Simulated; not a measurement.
# Counting the atoms in a cell of Hf₂Si

Hf₂Si, tetragonal, space group I4/mcm (No. 140), a = 6.511 Å and c = 5.143 Å. Cell and atoms were relaxed with PBEsol.

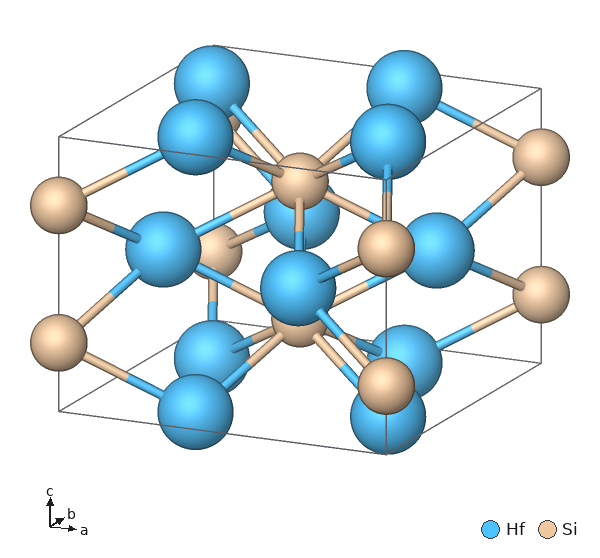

An atom on a face belongs half to this cell, one on an edge a quarter and one at a corner an eighth, since the neighbouring cells share it. That gives:

| element | place | drawn | share of each | atoms |
| --- | --- | --- | --- | --- |
| Hf | on a face | 8 | 1/2 | 4 |
| Hf | inside | 4 | 1 | 4 |
| Si | on an edge | 8 | 1/4 | 2 |
| Si | inside | 2 | 1 | 2 |

So the cell holds 8 Hf and 4 Si, which is four formula units of Hf₂Si.

Its volume is 218.02 Å³ and the atoms in it weigh 1540.26 u, so the density is 1540.26 × 1.6605 / 218.02 = 11.73 g/cm³.

Whether Hf₂Si takes this structure at room conditions isn't tested here.

Run time: 35 s on 4 threads of Intel Xeon Platinum 8559C (Emerald Rapids), shared host (cell relaxation, PBEsol, Hf2Si, 6 atoms, k-mesh 10×10×10, cutoff 420 eV).
